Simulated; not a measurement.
# Magnetic state of CaMgNi4 from several starts

Wanted: the moments of CaMgNi4 and the energy of each order that was tried.

Calculated with an electronic-structure code; PBEsol; plane-wave spin-polarised DFT, collinear, default PAW files, self-consistent single point.

### 1. Set-up

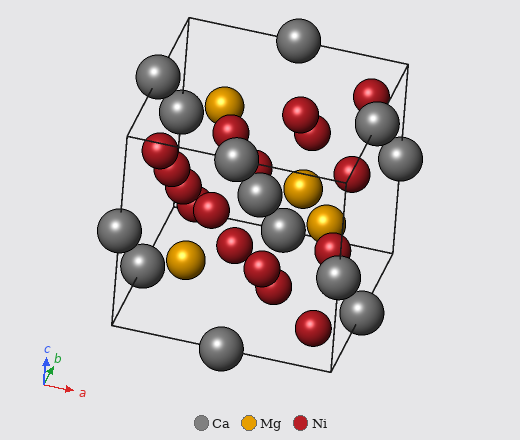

Start, viewed from a free direction; calcium grey, magnesium orange, nickel red. This picture shows the conventional cell, with its axes. Some periodic images of atoms are drawn too.

### 2. Run 1 (ferro ++++)

The first start has every moment pointing the same way.

Contents of input.yaml:

```yaml
crystal:
  lattice:
    - [0.0, 3.4720669199, 3.4720669199]
    - [3.4720669199, 0.0, 3.4720669199]
    - [3.4720669199, 3.4720669199, 0.0]
  atoms:
    - { symbol: Ca, position: [0.5, 0.5, 0.5] }
    - { symbol: Mg, position: [0.75, 0.75, 0.75] }
    - { symbol: Ni, position: [0.12405621, 0.12405621, 0.12405621], spin: 1.0 }
    - { symbol: Ni, position: [0.62783138, 0.12405621, 0.12405621], spin: 1.0 }
    - { symbol: Ni, position: [0.12405621, 0.62783138, 0.12405621], spin: 1.0 }
    - { symbol: Ni, position: [0.12405621, 0.12405621, 0.62783138], spin: 1.0 }
magnetization:
  spin_polarized: true
kpoints:
  mp_grid: { grid: [12, 12, 12] }
hamiltonian:
  xc: pbesol
scf:
  occupations: { method: fermi_dirac, width: 0.05 }
checkpoint:
  write: ground.run
  compress: false
  write_wavefunctions: false
  write_every: 100000
```

Command:

```sh
dft run input.yaml --threads 4 --pin off --max-ram 8192MiB --backend cpu --events-out ev --progress --plain --runs-dir out
```

Numbers of over 12 decimals in the logs are rounded to 6 here.

Output:

```text
Engine: dft, x86_64-unknown-linux-gnu
Pseudopotentials: kind: paw
Pseudopotential: Ca, paw, valence charge 10, recommended cutoff 420 eV (normal), Ca.paw
Pseudopotential: Mg, paw, valence charge 10, recommended cutoff 420 eV (normal), Mg.paw
Pseudopotential: Ni, paw, valence charge 18, recommended cutoff 420 eV (normal), Ni.paw
Functional definition: PBEsol
  exchange = pbesol_x
  correlation = pbesol_c
Crystal: 6 atoms, lattice volume = 83.713 Å³
Basis set: ecut = 420 eV, 1639 PW (Γ)
Bands: 58, of which v1, the nominal top of the filled ones, is band 46 counted from 1 (45 counted from 0)
Symmetry: 24 space group operations
Space group: F-43m (ITA 216), of the structure as read, at distance tolerance 4.4e-5 Å
Magnetic group: BNS 216.74 (UNI 1576), of the structure as read, at distance tolerance 4.4e-5 Å
k-points: 72 of 1728 (time reversal used)
Non-local potential: Ca, projectors of the file, l = 0: 3, l = 1: 2, l = 2: 2
Non-local potential: Mg, projectors of the file, l = 0: 3, l = 1: 2, l = 2: 1
Non-local potential: Ni, projectors of the file, l = 0: 3, l = 1: 2, l = 2: 3, l = 3: 1
PAW form: soft (Blöchl's): semilocal exchange-correlation on the pseudo side does not see the compensation charge
PAW frozen core: Ca, regenerated for the run's functional, and the local potential with it (the file was generated under x = pbe(κ = 0.804, μ = 0.219515), c = pbe(β = 0.066725))
PAW frozen core: Mg, regenerated for the run's functional, and the local potential with it (the file was generated under x = pbe(κ = 0.804, μ = 0.219515), c = pbe(β = 0.066725))
PAW frozen core: Ni, regenerated for the run's functional, and the local potential with it (the file was generated under x = pbe(κ = 0.804, μ = 0.219515), c = pbe(β = 0.066725))
PAW one-centre angular grid: Ca, 110 points (default); XC on 64 Gauss nodes
PAW one-centre angular grid: Mg, 110 points (default); XC on 64 Gauss nodes
PAW one-centre angular grid: Ni, 590 points (default); XC on 64 Gauss nodes
Initial density: superposition of atomic densities (chi_scale 0.1, normalization cell, long waves kept (reshape's long-wave potential 0.00 eV rms))
Starting moments: Σ|m| = 4 μB on 4 of 6 sites
Initial wavefunctions: pseudopotential atomic-orbital guess
Functional: x = pbesol(κ = 0.804, μ = 0.123457), c = pbesol(β = 0.046)
SCF iter   1: F=—  HF=-26927.359766 eV  |F-HF|=—  |Δ(HF+E_count)|=         —  Δρ=1.10e-1 (↑1.10e-1 ↓4.14e-2)  dr2=1.33e1  dr2_m=1.33e0  M=1.940 μB ∫|m|=2.339 μB  β_m=0.30  ethr=3.10e-3  ⟨swp⟩=7.7  Hψ=35486  notcnv=0  defer=62
Mixer restart at iter 1: flushing history
preconditioner: auto → Kerker (q_TF=auto, 2.772 Å⁻¹)  [metal: Δε(μ)=0.007 eV  Ē_g=8.337 eV  σ=0.050 eV  W_gap=0.03  n_scr=26 (ndim 8)  ℏωp=28.7 eV  f_vac=0.000  D(μ)=6.26/eV (n_scr^D=64)]
spin=Collinear: Kerker preconditioning applied to the charge; magnetization (m = ρ↑ − ρ↓) channel mixes plain (no charge-response kernel on spin).
SCF iter   2: F=—  HF=-26922.845044 eV  |F-HF|=—  |Δ(HF+E_count)|=    4.51e0  Δρ=5.45e-2 (↑2.81e-2 ↓5.45e-2)  dr2=1.58e0  dr2_m=1.10e0  M=1.660 μB ∫|m|=1.943 μB  β_m=0.31  ethr=3.10e-3  ⟨swp⟩=2.6  Hψ=15819  notcnv=0  defer=547
SCF iter   3: F=—  HF=-26924.278513 eV  |F-HF|=—  |Δ(HF+E_count)|=    1.43e0  Δρ=4.52e-2 (↑2.60e-2 ↓4.52e-2)  dr2=1.14e0  dr2_m=8.62e-1  M=1.434 μB ∫|m|=1.689 μB  β_m=0.16  ethr=1.72e-3  ⟨swp⟩=2.9  Hψ=14168  notcnv=0  defer=562
SCF iter   4: F=—  HF=-26925.425576 eV  |F-HF|=—  |Δ(HF+E_count)|=    1.15e0  Δρ=4.04e-2 (↑2.00e-2 ↓4.04e-2)  dr2=1.01e0  dr2_m=6.29e-1  M=1.204 μB ∫|m|=1.419 μB  β_m=0.30  ethr=1.23e-3  ⟨swp⟩=2.0  Hψ=9377  notcnv=0  defer=562
SCF iter   5: F=—  HF=-26926.906113 eV  |F-HF|=—  |Δ(HF+E_count)|=    1.48e0  Δρ=2.19e-2 (↑2.19e-2 ↓8.03e-3)  dr2=3.06e-1  dr2_m=1.32e-1  M=0.706 μB ∫|m|=0.816 μB  β_m=0.79  ethr=1.09e-3  ⟨swp⟩=3.0  Hψ=13882  notcnv=0  defer=558
SCF iter   6: F=—  HF=-26926.795891 eV  |F-HF|=—  |Δ(HF+E_count)|=   1.10e-1  Δρ=9.12e-3 (↑9.12e-3 ↓4.47e-3)  dr2=9.31e-2  dr2_m=5.43e-3  M=0.258 μB ∫|m|=0.297 μB  β_m=0.90  ethr=3.33e-4  ⟨swp⟩=2.7  Hψ=13830  notcnv=0  defer=568
SCF iter   7: F=—  HF=-26926.807457 eV  |F-HF|=—  |Δ(HF+E_count)|=   1.16e-2  Δρ=4.40e-3 (↑4.40e-3 ↓3.89e-3)  dr2=5.02e-2  dr2_m=1.56e-4  M=0.102 μB ∫|m|=0.118 μB  β_m=0.95  ethr=1.01e-4  ⟨swp⟩=2.0  Hψ=11976  notcnv=0  defer=568
SCF iter   8: F=—  HF=-26926.815990 eV  |F-HF|=—  |Δ(HF+E_count)|=   8.53e-3  Δρ=2.14e-3 (↑2.14e-3 ↓1.65e-3)  dr2=1.10e-2  dr2_m=9.09e-5  M=0.084 μB ∫|m|=0.095 μB  β_m=0.97  ethr=5.45e-5  ⟨swp⟩=2.2  Hψ=11787  notcnv=0  defer=568
SCF iter   9: F=—  HF=-26926.816274 eV  |F-HF|=—  |Δ(HF+E_count)|=   2.84e-4  Δρ=6.35e-4 (↑6.35e-4 ↓2.33e-4)  dr2=4.64e-4  dr2_m=4.74e-5  M=0.055 μB ∫|m|=0.062 μB  β_m=0.99  ethr=1.19e-5  ⟨swp⟩=2.1  Hψ=12067  notcnv=0  defer=568
SCF iter  10: F=—  HF=-26926.816223 eV  |F-HF|=—  |Δ(HF+E_count)|=   5.07e-5  Δρ=2.81e-4 (↑2.20e-4 ↓2.81e-4)  dr2=1.97e-5  dr2_m=4.52e-5  M=0.029 μB ∫|m|=0.033 μB  β_m=0.99  ethr=5.04e-7  ⟨swp⟩=2.0  Hψ=10533  notcnv=0  defer=568
SCF iter  11: F=—  HF=-26926.816231 eV  |F-HF|=—  |Δ(HF+E_count)|=   7.75e-6  Δρ=1.46e-4 (↑1.46e-4 ↓9.66e-5)  dr2=5.51e-5  dr2_m=6.74e-7  M=0.007 μB ∫|m|=0.008 μB  β_m=1.00  ethr=2.14e-8  ⟨swp⟩=2.1  Hψ=14565  notcnv=0  defer=568
SCF iter  12: F=—  HF=-26926.816232 eV  |F-HF|=—  |Δ(HF+E_count)|=   1.23e-6  Δρ=6.41e-5 (↑6.41e-5 ↓5.01e-5)  dr2=1.39e-5  dr2_m=7.73e-8  M=-0.002 μB ∫|m|=0.002 μB  β_m=0.94  ethr=2.14e-8  ⟨swp⟩=2.0  Hψ=14472  notcnv=0  defer=568
SCF iter  13: F=—  HF=-26926.816233 eV  |F-HF|=—  |Δ(HF+E_count)|=   6.44e-7  Δρ=9.18e-5 (↑9.18e-5 ↓8.82e-5)  dr2=2.21e-5  dr2_m=1.01e-8  M=-0.000 μB ∫|m|=0.000 μB  β_m=0.66  ethr=1.51e-8  ⟨swp⟩=1.8  Hψ=11430  notcnv=0  defer=568
SCF iter  14: F=—  HF=-26926.816229 eV  |F-HF|=—  |Δ(HF+E_count)|=   4.12e-6  Δρ=1.98e-5 (↑1.98e-5 ↓1.44e-5)  dr2=7.66e-7  dr2_m=1.17e-8  M=0.001 μB ∫|m|=0.001 μB  β_m=0.64  ethr=1.51e-8  ⟨swp⟩=2.0  Hψ=11340  notcnv=0  defer=568
SCF iter  15: F=—  HF=-26926.816229 eV  |F-HF|=—  |Δ(HF+E_count)|=   4.84e-7  Δρ=5.77e-6 (↑5.77e-6 ↓2.43e-6)  dr2=3.73e-8  dr2_m=3.87e-9  M=0.001 μB ∫|m|=0.001 μB  β_m=0.82  ethr=8.33e-10  ⟨swp⟩=2.0  Hψ=11392  notcnv=0  defer=568
SCF iter  16: F=—  HF=-26926.816229 eV  |F-HF|=—  |Δ(HF+E_count)|=   4.07e-8  Δρ=1.61e-6 (↑1.61e-6 ↓5.53e-7)  dr2=2.13e-9  dr2_m=3.75e-10  M=0.000 μB ∫|m|=0.000 μB  β_m=0.91  ethr=4.06e-11  ⟨swp⟩=2.0  Hψ=11715  notcnv=0  defer=568
SCF iter  17: F=-26926.816229 eV  HF=-26926.816229 eV  |F-HF|=5.37e-9  |Δ(HF+E_count)|=  8.99e-10  Δρ=1.45e-6 (↑1.41e-6 ↓1.45e-6)  dr2=5.77e-9  dr2_m=4.46e-13  M=0.000 μB ∫|m|=0.000 μB  ethr=2.32e-12  ⟨swp⟩=1.3  Hψ=23701  notcnv=0
SCF 1 converged in 17 iterations: F = -26926.816229 eV  dr2 = 5.77e-9
  greatest PAW one-centre occupation: 1.001 electrons in one spin orbital (limit 2), on the Ni atom at site 4 (counted from 0), in its partial waves of l = 1
WARN: the starting moments were not kept: the SCF closed with an absolute magnetisation of 1.3e-5 μB, where they sum to 4 μB in size (4 sites). That is at most 0.1 of that sum. Measured as dr2_m measures the in/out step, that magnetisation stands 1.1e-10 eV from none, at or under the dr2_threshold of 1.0e-7 eV: it is no larger than a step whose dr2_m would equal this threshold. The system may hold no moment; this SCF [...]
SCF converged after 17 iterations
Magnetization: 0.0000 μB (46.0000 up, 46.0000 down)
Absolute magnetization: 0.0000 μB (∫|ρ↑−ρ↓|, with the PAW one-centre terms)
Spin contamination: 0.0000 ħ² per cell (⟨S²⟩ above its minimum at these occupations)
Per-site moments (μB) at R_I (Å): [(-9.890942712116034e-8, 1.188364), (5.3427686253098315e-8, 1.186734), (3.246647155292711e-6, 1.005091), (3.2466471549971358e-6, 1.005091), (3.2466471549151595e-6, 1.005091), (3.2466471552390916e-6, 1.005091)]
Free energy (F): -26926.816229 eV
Harris-Foulkes:  -26926.816229 eV  (|F-HF|=5.37e-9)
Internal energy: -26926.754850 eV  (E = F + TS)
E sigma→0 (E₀):  -26926.785540 eV
Entropy (-TS):   -0.061380 eV (-10.230 meV/atom)
Fermi energy:    13.384115 eV
--- Per-component energies (eV) ---
  E_band       = -1794.113846
  E_kinetic    = 1494.431069
  E_local      = -18866.399531  (includes V_loc(G=0)·N_el)
  E_nonlocal   = 2711.217785
  E_hartree    = 7854.627245
  E_xc         = -503.629880
  E_vxc        = -646.478306  (∫ρ·V_xc dr)
  E_paw        = -7503.231435  (= ΣΔE_a)
  E_vpaw       = -2196.128960  (= ΣTr[D̂ρ^β])
  E_aug_tail   = 0.002065  (compensation charges beyond the density's cutoff)
  E_ewald      = -12114.738980
  E_core_change = 0.966812  (= ΣΔE_core)
  E_smearing   = -0.061380  (= −TS)
  E_closure    = -0.000000  (closes the sum)
  Σ components = -26926.816229   (vs F -26926.816229, Δ=0.00e0)
```

The job ended after 27 s (4 threads of Intel Xeon Platinum 8259CL at 2.50GHz (Skylake/Cascade Lake), shared host; peak memory 0.79 GiB; 1.7 min of CPU time).

Reading the cycles: dr2 is the Hartree energy of the density residual (eV), the measure of convergence; HF is the Harris–Foulkes estimate of the energy, which meets the free energy F at convergence.

The site moment vanishes on all atoms.

The run ends non-magnetic by the rule used here (no moment over 0.15 μB; the largest is 0.000).

### 3. Order 2, typed as antiferro ++−−

Now an order with opposed moments, at the same cutoff and smearing.

input.yaml, the sections that differ from step 2:

```yaml
crystal:
  lattice:
    - [0.0, 3.4720669199, 3.4720669199]
    - [3.4720669199, 0.0, 3.4720669199]
    - [3.4720669199, 3.4720669199, 0.0]
  atoms:
    - { symbol: Ca, position: [0.5, 0.5, 0.5] }
    - { symbol: Mg, position: [0.75, 0.75, 0.75] }
    - { symbol: Ni, position: [0.12405621, 0.12405621, 0.12405621], spin: 1.0 }
    - { symbol: Ni, position: [0.62783138, 0.12405621, 0.12405621], spin: 1.0 }
    - { symbol: Ni, position: [0.12405621, 0.62783138, 0.12405621], spin: -1.0 }
    - { symbol: Ni, position: [0.12405621, 0.12405621, 0.62783138], spin: -1.0 }
# magnetization, kpoints, hamiltonian, scf, checkpoint: as in step 2
```

Output:

```text
[...]
Crystal: 6 atoms, lattice volume = 83.713 Å³
Basis set: ecut = 420 eV, 1639 PW (Γ)
Bands: 58, of which v1, the nominal top of the filled ones, is band 46 counted from 1 (45 counted from 0)
Symmetry: 4 space group operations
[...]
k-points: 280 of 1728 (time reversal used)
[...]
Starting moments: Σ|m| = 4 μB on 4 of 6 sites
Starting magnetic order: altermagnet, d-wave, planar spin-momentum locking; spin-degenerate planes through Γ normal to [1 -1 1], [1 1 -1] of the run's lattice
[...]
SCF iter   1: F=—  HF=-26927.534233 eV  |F-HF|=—  |Δ(HF+E_count)|=         —  Δρ=1.04e-1 (↑1.04e-1 ↓1.04e-1)  dr2=1.32e1  dr2_m=4.37e0  M=-0.001 μB ∫|m|=1.027 μB  β_m=0.30  ethr=3.10e-3  ⟨swp⟩=6.9  Hψ=134140  notcnv=0  defer=534
[...]
SCF iter  15: F=-26926.816229 eV  HF=-26926.816229 eV  |F-HF|=5.03e-8  |Δ(HF+E_count)|=   8.91e-9  Δρ=4.82e-6 (↑4.82e-6 ↓4.71e-6)  dr2=5.74e-8  dr2_m=7.47e-12  M=0.000 μB ∫|m|=0.000 μB  ethr=8.94e-11  ⟨swp⟩=1.9  Hψ=79498  notcnv=0
SCF 1 converged in 15 iterations: F = -26926.816229 eV  dr2 = 5.74e-8
[...]
SCF converged after 15 iterations
Magnetization: 0.0001 μB (46.0000 up, 46.0000 down)
Absolute magnetization: 0.0001 μB (∫|ρ↑−ρ↓|, with the PAW one-centre terms)
[...]
Per-site moments (μB) at R_I (Å): [(-5.018350372002577e-7, 1.188364), (2.399894801092076e-7, 1.186734), (1.3878443064615144e-5, 1.005091), (1.3878443064492972e-5, 1.005091), (1.4401343511151817e-5, 1.005091), (1.4401343511326533e-5, 1.005091)]
Free energy (F): -26926.816229 eV
[...]
Internal energy: -26926.754848 eV  (E = F + TS)
E sigma→0 (E₀):  -26926.785539 eV
Entropy (-TS):   -0.061381 eV (-10.230 meV/atom)
Fermi energy:    13.384148 eV
[...]
--- Band table (eV; the first three rows and the last of 560) ---
  k-point 0 ↑: bands = [... 42 lower, 13.6353, 13.6353, 13.6354, 13.8908, 13.8908, 13.8908, 14.2362, 15.1358, ... 8 higher]
  k-point 1 ↑: bands = [... 42 lower, 13.4170, 13.4170, 13.6353, 13.6356, 14.0620, 14.0620, 14.2447, 15.2355, ... 8 higher]
  k-point 2 ↑: bands = [... 42 lower, 13.0249, 13.1426, 13.1427, 13.6353, 14.2636, 14.2636, 14.2885, 15.4711, ... 8 higher]
  k-point 279 ↓: bands = [... 42 lower, 12.4463, 12.4907, 12.9360, 12.9586, 13.3580, 13.5208, 15.7467, 16.7935, ... 8 higher]
```

Elapsed: 4.1 min, on 4 threads; peak memory 2.7 GiB.

The site moment vanishes on all atoms.

The run ends non-magnetic by the rule used here (no moment over 0.15 μB; the largest is 0.000).

### 4. What came out

| Property | Result |
| --- | --- |
| lowest state found | non-magnetic |
| starts that kept a moment | 0 of 2 |

In words: None of the 2 starts keeps a moment, so these runs find no magnetism at this level; orders in larger cells may still exist. The runs' energies spread over under 0.001 meV an atom.

To bear in mind: Only free energies at a smearing of 0.05 eV are compared; with states at the Fermi level the differences shift at zero width. Only 1 distinct collinear end states were compared; further patterns, canted and longer-period orders are not in the ranking. The cell is a computed entry of a database, at its computed volume; whether it is the phase that this substance takes at low temperature was not checked, so the results belong to this structure alone.

[Logs and program files are shortened in this print: banners, set-up blocks, solver, clock and traceback lines can be left out without a mark of their own.]

[Logs are printed without paths, hosts, clocks, repeated set-up lines and the standing remarks that a program may print on its own settings, such as how far it seeks lower states.]

[Hosts, paths, dates, database ids (printed as entryN), source tags and the programs' standing remarks are cut or masked in the printed files.]

[Where a cell is said to come from a database of computed structures, the database is the Materials Project.]
